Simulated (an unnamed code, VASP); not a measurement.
# Cross-check of VClO between VASP and the unnamed code

Wanted: the spread between two codes on one cell, functional and k mesh.

Main program and level: unnamed code; plane waves, with VASP 6.6.1 beside it; single point at PBEsol.

In doubt: warnings of the run leave room for a lower electronic state, so energies may not be the lowest and differences between runs may mislead.

## Step 1: The structure

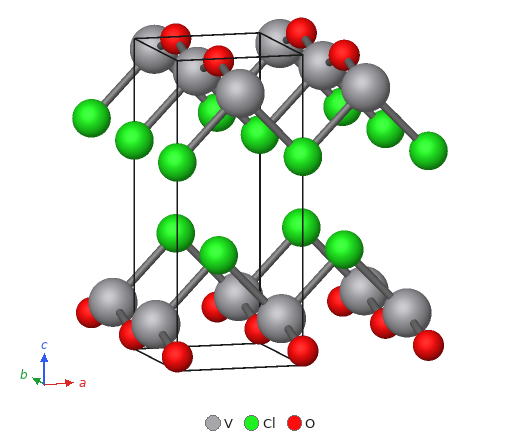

Start, viewed slightly off an axis; vanadium grey, chlorine green, oxygen red. 2×2×1 cells are drawn. Some periodic images of atoms are drawn too.

## Step 2: VASP: single point, PBEsol

With cell and atoms fixed, the geometry can't cause a difference; cores, projectors, grids and the points listed under the comparison can.

Lines of VASP's logs that name or quote its potential files are left out.

INCAR

```
SYSTEM = VClO
PREC = Accurate
ENCUT = 520
EDIFF = 1E-05
NELM = 100
ISMEAR = 0
SIGMA = 0.05
LREAL = .FALSE.
ALGO = Normal
GGA = PS
NBANDS = 35
ISPIN = 2
MAGMOM = 2 -2 0 0 0 0
LMAXMIX = 4
LORBIT = 11
LWAVE = .FALSE.
LCHARG = .FALSE.
KPAR = 4
```

POSCAR

```
VClO
1.0
    3.3000000000      0.0000000000      0.0000000000
    0.0000000000      3.7800000000      0.0000000000
    0.0000000000      0.0000000000      7.9100000000
V Cl O
2 2 2
Direct
    0.5000000000      0.0000000000      0.8852000000
    0.0000000000      0.5000000000      0.1148000000
    0.0000000000      0.0000000000      0.6721000000
    0.5000000000      0.5000000000      0.3279000000
    0.0000000000      0.0000000000      0.0458000000
    0.5000000000      0.5000000000      0.9542000000
```

KPOINTS

```
Automatic mesh
0
Gamma
6 6 4
0 0 0
```

Potentials, in the order of the species: V_sv, Cl and O (PBE family, release 64).

Launch:

```console
$ mpirun -np 4 vasp_std
```

Numbers of over 12 decimals in the logs are rounded to 6 here.

The log of the run:

```text
[banner, memory and clock lines left out]
running    4 mpi-ranks, on    1 nodes
 distrk:  each k-point on    1 cores,    4 groups
 distr:  one band on    1 cores,    1 groups

 POSCAR found type information on POSCAR V ClO
 POSCAR found :  3 types and       6 ions
|                                                                             |
|               ----> ADVICE to this user running VASP <----                  |
|                                                                             |
|     You enforced a specific xc type in the INCAR file but a different       |
|     [... a line on the potential file left out ...]
|     I HOPE YOU KNOW WHAT YOU ARE DOING!                                     |
|                                                                             |

 LDA part: xc-table for (Slater+PW92), standard interpolation
 POSCAR, INCAR and KPOINTS ok, starting setup
 FFT: planning ... GRIDC
 FFT: planning ... GRID_SOFT
 FFT: planning ... GRID
 WAVECAR not read
 entering main loop
       N       E                     dE             d eps       ncg     rms          rms(c)
DAV:   1     0.615183641606E+03    0.61518E+03   -0.28830E+04  7072   0.147E+03
DAV:   2     0.467581133603E+01   -0.61051E+03   -0.58607E+03  7180   0.442E+02
DAV:   3    -0.508747098137E+02   -0.55551E+02   -0.54535E+02  8094   0.134E+02
DAV:   4    -0.522357394396E+02   -0.13610E+01   -0.13554E+01  8035   0.200E+01
DAV:   5    -0.522553585827E+02   -0.19619E-01   -0.19613E-01  7849   0.264E+00    0.326E+01
DAV:   6    -0.453367236401E+02    0.69186E+01   -0.52086E+01  8171   0.545E+01    0.138E+01
DAV:   7    -0.445924429619E+02    0.74428E+00   -0.11803E+01  7711   0.327E+01    0.125E+01
DAV:   8    -0.443411643957E+02    0.25128E+00   -0.13293E+00  7288   0.873E+00    0.305E+00
DAV:   9    -0.443532429985E+02   -0.12079E-01   -0.15603E-01  8079   0.298E+00    0.801E-01
DAV:  10    -0.443548785740E+02   -0.16356E-02   -0.33560E-02  7304   0.132E+00    0.607E-01
DAV:  11    -0.443567430718E+02   -0.18645E-02   -0.61861E-03  7751   0.376E-01    0.339E-01
DAV:  12    -0.443565636652E+02    0.17941E-03   -0.17775E-03  7703   0.251E-01    0.221E-01
DAV:  13    -0.443563313143E+02    0.23235E-03   -0.15844E-03  8247   0.208E-01    0.113E-01
DAV:  14    -0.443564024743E+02   -0.71160E-04   -0.27533E-04  7548   0.114E-01    0.686E-02
DAV:  15    -0.443563994231E+02    0.30512E-05   -0.10428E-04  7923   0.633E-02    0.275E-02
DAV:  16    -0.443564018278E+02   -0.24047E-05   -0.94410E-06  4182   0.208E-02
   1 F= -.44356402E+02 E0= -.44351349E+02  d E =-.101059E-01  mag=     0.0000
```

From OUTCAR (step 2):

```text
ion  position               nearest neighbor table
   1  0.500  0.000  0.885-   6 1.97   6 1.97   5 2.08   5 2.08   3 2.36   3 2.36
   2  0.000  0.500  0.115-   5 1.97   5 1.97   6 2.08   6 2.08   4 2.36   4 2.36
   3  0.000  0.000  0.672-   1 2.36   1 2.36
   4  0.500  0.500  0.328-   2 2.36   2 2.36
   5  0.000  0.000  0.046-   2 1.97   2 1.97   1 2.08   1 2.08
   6  0.500  0.500  0.954-   1 1.97   1 1.97   2 2.08   2 2.08

  LATTYP: Found a simple orthorhombic cell.
 ALAT       =     3.3000000000
 B/A-ratio  =     1.1454545455
 C/A-ratio  =     2.3969696970

 Subroutine GETGRP returns: Found  8 space group operations
 (whereof  4 operations were pure point group operations)

The static configuration has the point symmetry C_2v.
 The point group associated with its full space group is D_2h.

 Found     48 irreducible k-points:

   k-points           NKPTS =     48   k-points in BZ     NKDIM =     48   number of bands    NBANDS=     35

   dimension x,y,z NGX =    28 NGY =   28 NGZ =   60
   dimension x,y,z NGXF=    56 NGYF=   56 NGZF=  120

   ENCUT  =  520.0 eV  38.22 Ry    6.18 a.u.   6.14  7.03 14.71*2*pi/ulx,y,z

   NELECT =      52.0000    total number of electrons

 k-points in reciprocal lattice and weights: Automatic mesh
   0.00000000  0.00000000  0.00000000       0.007
   0.16666667  0.00000000  0.00000000       0.014
   0.33333333  0.00000000  0.00000000       0.014
   0.50000000  0.00000000  0.00000000       0.007
   0.00000000  0.16666667  0.00000000       0.014
   0.16666667  0.16666667  0.00000000       0.028
   0.33333333  0.16666667  0.00000000       0.028
   0.50000000  0.16666667  0.00000000       0.014
   0.00000000  0.33333333  0.00000000       0.014
[...]
0.33333333  0.50000000  0.50000000       0.014
   0.50000000  0.50000000  0.50000000       0.007

 average (electrostatic) potential at core
       1 -76.2681       2 -76.2681       3 -91.8511       4 -91.8511       5 -71.8877
       6 -71.8877

 E-fermi :   4.5505

 spin component 1
 k-point     1 :       0.0000    0.0000    0.0000
  band No.  band energies     occupation
    ...
     22       1.2573      1.00000
     23       1.3207      1.00000
     24       1.6888      1.00000
     25       3.7547      1.00000
     26       3.9109      1.00000
     27       5.3819      0.00000
     28       5.7480      0.00000
     29       5.8676      0.00000
     30       6.4826      0.00000
     31       6.6794      0.00000
    ...

 k-point     2 :       0.1667    0.0000    0.0000
  band No.  band energies     occupation
    ...
     22       1.0396      1.00000
     23       1.2495      1.00000
     24       1.3351      1.00000
     25       3.9032      1.00000
     26       4.2326      1.00000
     27       5.2875      0.00000
     28       5.8578      0.00000
     29       6.0113      0.00000
     30       6.3187      0.00000
     31       6.6419      0.00000
    ...

 k-point     3 :       0.3333    0.0000    0.0000
  band No.  band energies     occupation
    ...
     22       0.8115      1.00000
     23       1.2724      1.00000
     24       1.4840      1.00000
     25       4.1616      1.00000
     26       4.4157      0.99993
     27       5.0575      0.00000
     28       5.8659      0.00000
     29       6.1589      0.00000
     30       6.3567      0.00000
     31       6.5387      0.00000
    ...

 k-point     4 :       0.5000    0.0000    0.0000
  band No.  band energies     occupation
    ...
     22       0.5723      1.00000
     23       1.4343      1.00000
     24       1.5302      1.00000
     25       4.3057      1.00000
     26       4.3734      1.00000
     27       4.9006      0.00000
     28       5.8904      0.00000
     29       6.3308      0.00000
     30       6.3885      0.00000
     31       6.4535      0.00000
    ...

 k-point     5 :       0.0000    0.1667    0.0000
  band No.  band energies     occupation
    ...
     22       0.9996      1.00000
     23       1.3016      1.00000
     24       1.5087      1.00000
     25       3.9162      1.00000
     26       4.0808      1.00000
     27       4.9094      0.00000
     28       5.8283      0.00000
     29       5.9203      0.00000
     30       6.3495      0.00000
     31       6.8031      0.00000
    ...

 k-point     6 :       0.1667    0.1667    0.0000
  band No.  band energies     occupation
    ...
     22       0.8233      1.00000
     23       1.2091      1.00000
     24       1.2773      1.00000
     25       4.1220      1.00000
     26       4.2476      1.00000
     27       4.8024      0.00000
     28       5.8297      0.00000
     29       6.1737      0.00000
     30       6.2942      0.00000
     31       6.4695      0.00000
    ...

  Total       -0.8691446     -2.6497241     -1.5041871      0.0000000      0.0000000      0.0000000
  in kB      -14.1130345    -43.0258068    -24.4247559      0.0000000      0.0000000      0.0000000
  external PRESSURE =     -27.1878657 kB  Pullay stress =       0.0000000 kB

  energy-cutoff  :      520.00
  volume of cell :       98.67
      direct lattice vectors                 reciprocal lattice vectors
     3.300000000  0.000000000  0.000000000     0.303030303  0.000000000  0.000000000
     0.000000000  3.780000000  0.000000000     0.000000000  0.264550265  0.000000000
     0.000000000  0.000000000  7.910000000     0.000000000  0.000000000  0.126422250

 POSITION                                       TOTAL-FORCE (eV/Angst)
 -----------------------------------------------------------------------------------
      1.65000      0.00000      7.00193         0.000000      0.000000      0.045038
      0.00000      1.89000      0.90807         0.000000      0.000000     -0.045038
      0.00000      0.00000      5.31631         0.000000      0.000000      0.365395
      1.65000      1.89000      2.59369         0.000000      0.000000     -0.365395
      0.00000      0.00000      0.36228         0.000000      0.000000      0.271231
      1.65000      1.89000      7.54772         0.000000      0.000000     -0.271231
 -----------------------------------------------------------------------------------
    total drift:                                0.000000      0.000000      0.000000

  FREE ENERGIE OF THE ION-ELECTRON SYSTEM (eV)
  ---------------------------------------------------
  free  energy   TOTEN  =       -44.3564018278 eV

  energy  without entropy=      -44.3462959333  energy(sigma->0) =      -44.35134888

 total charge
# of ion       s       p       d       tot
------------------------------------------
    1        2.222   6.217   2.990  11.428
    2        2.222   6.217   2.990  11.428
    3        1.593   3.507   0.000   5.100
    4        1.593   3.507   0.000   5.100
    5        1.555   3.476   0.000   5.032
    6        1.555   3.476   0.000   5.032
--------------------------------------------------
tot         10.739  26.399   5.980  43.119

 magnetization (x)
# of ion       s       p       d       tot
------------------------------------------
    1        0.016   0.015   1.781   1.811
    2       -0.016  -0.015  -1.781  -1.811
    3       -0.001  -0.021   0.000  -0.022
    4        0.001   0.021   0.000   0.022
    5        0.001   0.041   0.000   0.042
    6       -0.001  -0.041   0.000  -0.042
--------------------------------------------------
tot          0.000   0.000   0.000   0.000

[... 1 further part left out ...]
```

The run ends at a pressure of -2.72 GPa, with forces up to 0.37 eV/Å.

(Part 1 of 2 ends here.)

[Lines on the potential files, build, host, timing and source positions are cut from VASP's logs without a mark.]

[Logs are printed without paths, hosts, clocks, repeated set-up lines and the standing remarks that a program may print on its own settings, such as how far it seeks lower states.]

[Hosts, paths, dates, database ids (printed as entryN), source tags and the programs' standing remarks are cut or masked in the printed files.]
